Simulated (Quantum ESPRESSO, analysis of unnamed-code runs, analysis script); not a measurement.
## Where Ti_Al puts its levels in AlP (F-43m) (Quantum ESPRESSO)

Aim: transition levels and formation energies of Ti_Al in AlP (F-43m), from a cell of 54 host atoms with 1 Al taken out and 1 Ti put in.

Program: Quantum ESPRESSO 7.5. Level of theory: Quantum ESPRESSO plane-wave DFT, PBEsol, GBRV 1.5 PBEsol potentials. Results are calculated unless marked as measured.

## (1) The starting structure

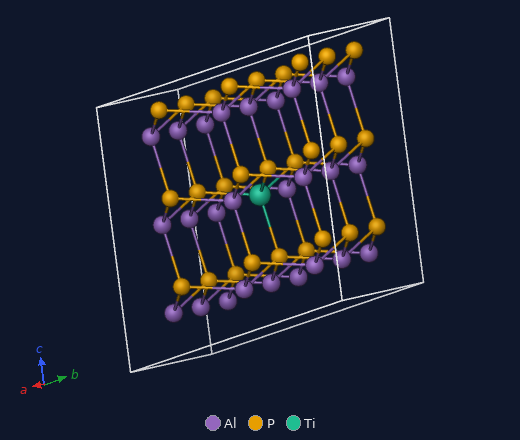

The cell as given, slightly off an axis (aluminium purple, phosphorus orange, titanium teal).

The cell holds 54 atoms: 26 Al, 27 P and 1 Ti. Cell: a = 11.598 Å, b = 11.598 Å, c = 11.598 Å, α = 60.0°, β = 60.0°, γ = 60.0°. It derives from AlP (space group F-43m). Nearest the centre at fractional (0.333, 0.667, 0.667): Ti35 at 0.00 Å, P30 at 2.37 Å, P34 at 2.37 Å, P18 at 2.37 Å, P36 at 2.37 Å, Al53 at 3.87 Å, Al47 at 3.87 Å, Al51 at 3.87 Å.

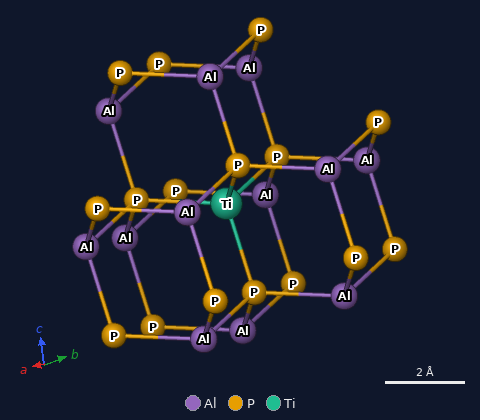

The atoms within 5 Å of the centre.

As a file:

```xyz
54
Lattice="0.0000 8.2014 8.2014 8.2014 0.0000 8.2014 8.2014 8.2014 0.0000" Properties=species:S:1:pos:R:3 pbc="T T T"
Al    0.0000    0.0000    0.0000
P     1.3669    1.3669    1.3669
Al    2.7338    2.7338    0.0000
P     4.1007    4.1007    1.3669
Al    5.4676    5.4676    0.0000
P     6.8345    6.8345    1.3669
Al    2.7338    0.0000    2.7338
P     4.1007    1.3669    4.1007
Al    5.4676    2.7338    2.7338
P     6.8345    4.1007    4.1007
Al    8.2014    5.4676    2.7338
P     9.5683    6.8345    4.1007
Al    5.4676    0.0000    5.4676
P     6.8345    1.3669    6.8345
Al    8.2014    2.7338    5.4676
P     9.5683    4.1007    6.8345
Al   10.9352    5.4676    5.4676
P    12.3020    6.8345    6.8345
Al    0.0000    2.7338    2.7338
P     1.3669    4.1007    4.1007
Al    2.7338    5.4676    2.7338
P     4.1007    6.8345    4.1007
Al    5.4676    8.2014    2.7338
P     6.8345    9.5683    4.1007
Al    2.7338    2.7338    5.4676
P     4.1007    4.1007    6.8345
Al    5.4676    5.4676    5.4676
P     6.8345    6.8345    6.8345
Al    8.2014    8.2014    5.4676
P     9.5683    9.5683    6.8345
Al    5.4676    2.7338    8.2014
P     6.8345    4.1007    9.5683
Al    8.2014    5.4676    8.2014
P     9.5683    6.8345    9.5683
Ti   10.9352    8.2014    8.2014
P    12.3020    9.5683    9.5683
Al    0.0000    5.4676    5.4676
P     1.3669    6.8345    6.8345
Al    2.7338    8.2014    5.4676
P     4.1007    9.5683    6.8345
Al    5.4676   10.9352    5.4676
P     6.8345   12.3020    6.8345
Al    2.7338    5.4676    8.2014
P     4.1007    6.8345    9.5683
Al    5.4676    8.2014    8.2014
P     6.8345    9.5683    9.5683
Al    8.2014   10.9352    8.2014
P     9.5683   12.3020    9.5683
Al    5.4676    5.4676   10.9352
P     6.8345    6.8345   12.3020
Al    8.2014    8.2014   10.9352
P     9.5683    9.5683   12.3020
Al   10.9352   10.9352   10.9352
P    12.3020   12.3020   12.3020
```

Screening for the image-charge correction: ε∞ = 8.58, ε0 = 10.80, from a response run on this crystal (DFPT, PBEsol, ph.x of Quantum ESPRESSO) at that run's own cell.

The cell's shortest repeat is 11.6 Å.

## (2) Quantum ESPRESSO: the charge states

Each charge needs its own total energy at its own relaxed structure. These runs start from structures relaxed at a lower cutoff in the same cell. A uniform background keeps charged cells neutral.

Method: Quantum ESPRESSO plane-wave DFT, PBEsol, GBRV 1.5 PBEsol potentials. One state in full; the table below says how the others differ.

Contents of pw.in:

```
&CONTROL
  calculation = 'relax'
  prefix = 'pwscf'
  outdir = './tmp'
  pseudo_dir = './pseudo'
  tprnfor = .true.
  disk_io = 'low'
  nstep = 70
  forc_conv_thr = 0.00097
  etot_conv_thr = 0.0001
/
&SYSTEM
  ibrav = 0
  nat = 54
  ntyp = 3
  ecutwfc = 40
  ecutrho = 324
  nbnd = 116
  occupations = 'fixed'
  tot_charge = 1
  nosym = .true.
/
&ELECTRONS
  conv_thr = 5d-08
  electron_maxstep = 100
  mixing_beta = 0.5
/
&IONS
  ion_dynamics = 'bfgs'
/
ATOMIC_SPECIES
Al    26.9815 al_pbesol_v1.uspp.F.UPF
P     30.9738 p_pbesol_v1.5.uspp.F.UPF
Ti    47.8670 ti_pbesol_v1.4.uspp.F.UPF
CELL_PARAMETERS angstrom
   0.0000000000    8.2013631476    8.2013631476
   8.2013631476    0.0000000000    8.2013631476
   8.2013631476    8.2013631476    0.0000000000
ATOMIC_POSITIONS crystal
Al    -0.0005872234    0.0004578426    0.0004813612
P      0.0831521328    0.0834623462    0.0834554253
[... 2 atom lines left out ...]
Al    -0.0003238791    0.0040702589    0.6648019899
[... 7 atom lines left out ...]
Al    -0.0004046169    0.6648488169    0.0041001909
[... 4 atom lines left out ...]
P      0.0803890405    0.7516003969    0.7516660613
[... 4 atom lines left out ...]
Al     0.3316664507    0.0034068055    0.6652161157
[... 5 atom lines left out ...]
Al     0.3320616608    0.3323638392    0.6652214741
P      0.4189946649    0.4133830511    0.7519076262
Al     0.3317830900    0.6653508190    0.0032884989
[... 1 atom line left out ...]
Al     0.3322903286    0.6654803118    0.3327503719
P      0.4188766505    0.7516571984    0.4145092342
Ti     0.3318113293    0.6646980642    0.6656587880
P      0.4152490004    0.7496577343    0.7495834374
[... 16 atom lines left out ...]
Al     0.6686214392    0.6655817971    0.6655648584
P      0.7490348649    0.7502986193    0.7503073246
K_POINTS crystal
1
0.25 0.25 0.25 1.0
```

Contents of pp_potential.in:

```
&INPUTPP
  prefix = 'pwscf'
  outdir = './tmp'
  filplot = 'potential.dat'
  plot_num = 11
/
&PLOT
  nfile = 1
  filepp(1) = 'potential.dat'
  iflag = 3
  output_format = 6
  fileout = 'potential.cube'
/
```

Run with:

```bash
OMP_NUM_THREADS=1 mpirun -n 4 pw.x -in pw.in > pw.out
OMP_NUM_THREADS=1 mpirun -n 4 pp.x -in pp_potential.in > pp_potential.out
```

The program printed:

```text
[shortened: banners, details of potentials and solvers, and blank lines are left out]
     bravais-lattice index     =            0
     lattice parameter (alat)  =      21.9179  a.u.
     unit-cell volume          =    7445.3432 (a.u.)^3
     number of atoms/cell      =           54
     number of atomic types    =            3
     number of electrons       =       224.00
     number of Kohn-Sham states=          116
     kinetic-energy cutoff     =      40.0000  Ry
     charge density cutoff     =     324.0000  Ry
     scf convergence threshold =      5.0E-08
     mixing beta               =       0.5000
     number of iterations used =            8  plain     mixing
     energy convergence thresh.=      1.0E-04
     force convergence thresh. =      9.7E-04
     Exchange-correlation= SLA  PW   PSX  PSC
                           (   1   4  10   8   0   0   0)
     nstep                     =           70
     crystal axes: (cart. coord. in units of alat)
               a(1) = (   0.000000   0.707107   0.707107 )
               a(2) = (   0.707107   0.000000   0.707107 )
               a(3) = (   0.707107   0.707107   0.000000 )
     PseudoPot. # 1 for Al read from file:
     al_pbesol_v1.uspp.F.UPF
     Pseudo is Ultrasoft + core correction, Zval =  3.0
[...]
PseudoPot. # 2 for P  read from file:
     p_pbesol_v1.5.uspp.F.UPF
     Pseudo is Ultrasoft + core correction, Zval =  5.0
[...]
PseudoPot. # 3 for Ti read from file:
     ti_pbesol_v1.4.uspp.F.UPF
     Pseudo is Ultrasoft + core correction, Zval = 12.0
[...]
atomic species   valence    mass     pseudopotential
     Al                3.00    26.98150     Al( 1.00)
     P                 5.00    30.97380     P ( 1.00)
     Ti               12.00    47.86700     Ti( 1.00)
     No symmetry found
     site n.     atom                  positions (alat units)
         1        Al     tau(   1) = (   0.0006641  -0.0000749  -0.0000915  )
[...]
number of k points=     1
                       cart. coord. in units 2pi/alat
        k(    1) = (   0.1767767   0.1767767   0.1767767), wk =   2.0000000
     Dense  grid:   733645 G-vectors     FFT dimensions: ( 125, 125, 125)
     Smooth grid:   254491 G-vectors     FFT dimensions: (  90,  90,  90)
     starting charge     223.9346, renormalised to     224.0000
     Self-consistent Calculation
     iteration #  1     ecut=    40.00 Ry     beta= 0.50
     total energy              =    -678.10754424 Ry
     estimated scf accuracy    <      53.25469223 Ry
     iteration #  2     ecut=    40.00 Ry     beta= 0.50
[...]
total energy              =    -712.66578123 Ry
     estimated scf accuracy    <          5.6E-10 Ry
     iteration # 10     ecut=    40.00 Ry     beta= 0.50
[...]
k = 0.1768 0.1768 0.1768 ( 31782 PWs)   bands (ev):
   -51.6429 -28.0980 -27.9839 -27.9834  -6.3503  -5.7716  -5.4407  -5.4405
[...]
highest occupied, lowest unoccupied level (ev):     4.9315    6.1176
!    total energy              =    -712.66578123 Ry
     estimated scf accuracy    <          6.2E-11 Ry
[...]
convergence has been achieved in  10 iterations
     Forces acting on atoms (cartesian axes, Ry/au):
     atom    1 type  1   force =     0.00006324    0.00009106    0.00004982
[...]
Total force =     0.002881     Total SCF correction =     0.000016
[...]
bfgs converged in  10 scf cycles and   9 bfgs steps
[...]
End of BFGS Geometry Optimization
     Final energy             =    -712.6657812259 Ry
[...]
ATOMIC_POSITIONS (crystal)
Al              -0.0006628651        0.0005521744        0.0005140435
[...]
JOB DONE.
```

Run time: 18 min. Hardware: 4 MPI ranks of Arm Neoverse V1, shared host; peak memory 3.7 GiB; 72 min of CPU time.

The runs, on 4 MPI ranks of Arm Neoverse V1, shared host:

| charge | moment held (μB) | k-points | occupations | outcome | force calls | largest force component (eV/Å) | time |
| --- | --- | --- | --- | --- | --- | --- | --- |
| +1 | no spin | one point at (¼, ¼, ¼) | fixed | converged | 10 | 0.015 | 18 min |
| +1 | no spin | 2×2×2 shifted by half a step | fixed | converged | 1 | 0.14 | 9.3 min |
| 0 | 1 | one point at (¼, ¼, ¼) | fixed | converged | 3 | 0.022 | 12 min |
| 0 | 1 | 2×2×2 shifted by half a step | fixed | converged | 1 | 0.19 | 20 min |

## (3) Corrections and levels

A charged cell interacts with its periodic copies and the background. The energy of a point charge, screened by the host's static dielectric constant, removes the leading part. The potential at far atoms (Gaussian weight of 0.7 Å), less the host's and less the model's, gives a shift, which enters times the charge.

The host is the defect-free supercell at the same k-points; band edges come from the unit cell, dense mesh. Chemical potentials: Al (fcc), P (black phosphorus) and Ti (hcp), in the same program.

Quantum ESPRESSO, by state, in eV:

| charge | moment (μB) | energy over the host, electrons at the valence top | point-charge term | shift at far sites | its spread | correction |
| --- | --- | --- | --- | --- | --- | --- |
| +1 | 0 | -1530.51 | 0.186 | 0.067 | 0.018 | 0.253 |
| 0 | 1 | -1529.31 | 0.000 | 0.091 | 0.008 | 0.000 |

Potentials at atomic sites for charge +1, some of the atoms:

| atom | distance from the model charge, at the starting site (Å) | potential less the host's (eV) | point-charge model (eV) |
| --- | --- | --- | --- |
| P36 | 2.310 | -0.080 | -0.218 |
| P18 | 2.404 | -0.088 | -0.197 |
| Al31 | 3.873 | 0.053 | -0.011 |
| Al17 | 3.895 | 0.051 | -0.009 |
| Al13 | 3.896 | 0.058 | -0.009 |
| Al25 | 3.897 | 0.058 | -0.009 |
| P12 | 4.527 | 0.105 | 0.027 |
| P46 | 4.538 | 0.101 | 0.028 |
| P52 | 4.544 | 0.101 | 0.028 |
| P22 | 4.544 | 0.100 | 0.028 |
| Al39 | 5.477 | 0.154 | 0.063 |
| Al45 | 5.477 | 0.154 | 0.063 |
| P32 | 5.950 | 0.085 | 0.052 |
| P42 | 5.958 | 0.106 | 0.052 |
| Al11 | 6.690 | 0.143 | 0.063 |
| Al19 | 6.695 | 0.140 | 0.063 |
| P40 | 7.101 | 0.150 | 0.077 |
| P10 | 7.102 | 0.144 | 0.065 |

Levels between the charges obtained, the lowest state of each, in eV from the valence top:

| level | corrected | uncorrected |
| --- | --- | --- |
| (+1/0) | 0.941 | 1.194 |

Limit set by the element alone; other compounds of these elements are not counted. Chemical potentials from the elements' reference states: Al 0.00 eV, P -1.14 eV, Ti 0.00 eV. Formation energies (Al-rich), with the Fermi level at the valence top and at the conduction bottom (gap 1.45 eV):

| charge | at valence top (eV) | at conduction bottom (eV) | correction included (eV) |
| --- | --- | --- | --- |
| +1 | 0.12 | 1.57 | 0.25 |
| 0 | 1.06 | 1.06 | 0.00 |

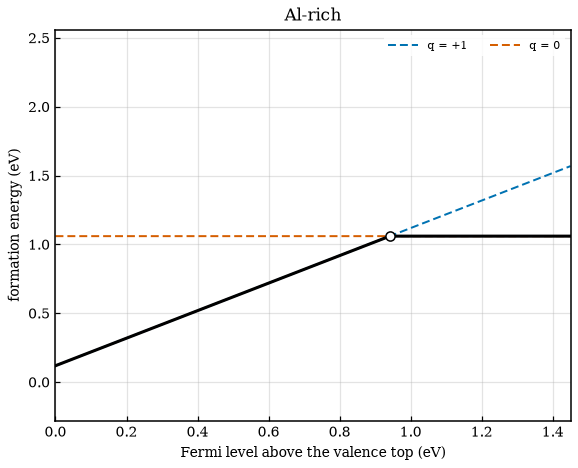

Formation energy against Fermi level; the thick line follows the lowest charge state and circles mark the transition levels.

Limit set by the element alone; other compounds of these elements are not counted. Chemical potentials from the elements' reference states: P 0.00 eV, Al -1.14 eV, Ti 0.00 eV. Formation energies (P-rich), with the Fermi level at the valence top and at the conduction bottom (gap 1.45 eV):

| charge | at valence top (eV) | at conduction bottom (eV) | correction included (eV) |
| --- | --- | --- | --- |
| +1 | -1.02 | 0.43 | 0.25 |
| 0 | -0.08 | -0.08 | 0.00 |

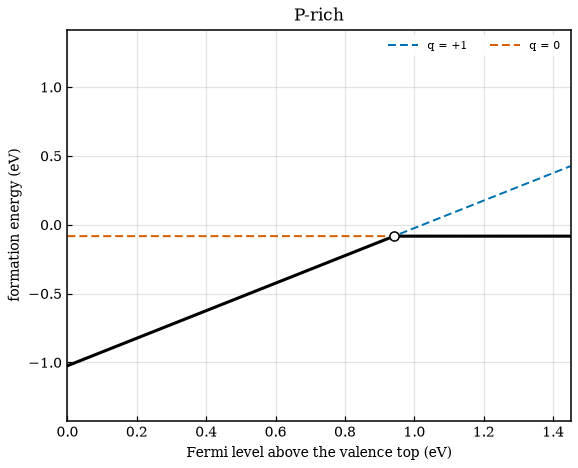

Formation energy against Fermi level; the thick line follows the lowest charge state and circles mark the transition levels.

## (4) Summary of results

```
gap of the host                                                                                            : 1.45 eV
level (plus 1/0)                                                                                           : 0.94 eV above the valence top
formation energy at charge plus 1, Fermi level at the valence top, the exchanged atoms from their elements : 0.12 eV
formation energy at charge 0, Fermi level at the valence top, the exchanged atoms from their elements      : 1.06 eV
```

**Reading.** With Quantum ESPRESSO, Ti_Al has (+1/0) at 0.94 eV above the valence top, in a gap of 1.45 eV (charges 0 to +1 were run). The largest correction, 0.253 eV at charge +1, is 0.186 eV from the point charge and 0.067 eV from the shift. At charge 0, the lowest that was run, an empty one-electron level stands about 1.3 eV above the valence top, so further levels may lie in the gap at charges that weren't run. At the relaxations' single k-point the defect-free supercell missed the unit cell's energy by 0.09 eV an atom, so the energies were taken again on a 2×2×2 mesh, where forces reach 0.19 eV/Å: the structures are not quite minima there. Under P-rich conditions the lowest formation energy of the charges run is negative for Fermi levels from 0.00 to 1.45 eV. The foreign element is taken from its own standard phase; compounds that it forms with the host's elements would lower its chemical potential, for oxides and fluorides by several eV, and raise these energies as much. Limits: PBEsol makes the gap too small and tends to spread out bound carriers; force components of up to 0.19 eV/Å remain in a run at the final settings.

[Logs are printed without paths, hosts, clocks, repeated set-up lines and the standing remarks that a program may print on its own settings, such as how far it seeks lower states.]

[Hosts, paths, dates, database ids (printed as entryN), source tags and the programs' standing remarks are cut or masked in the printed files.]

[Where a table of states has a column of steps, it counts the stored structures, which are thinned; the runs took as many ionic steps or more.]

[For some hosts the program warned that the k-mesh of the response run may be too coarse for force constants and the static dielectric constant; such warnings are not shown here.]
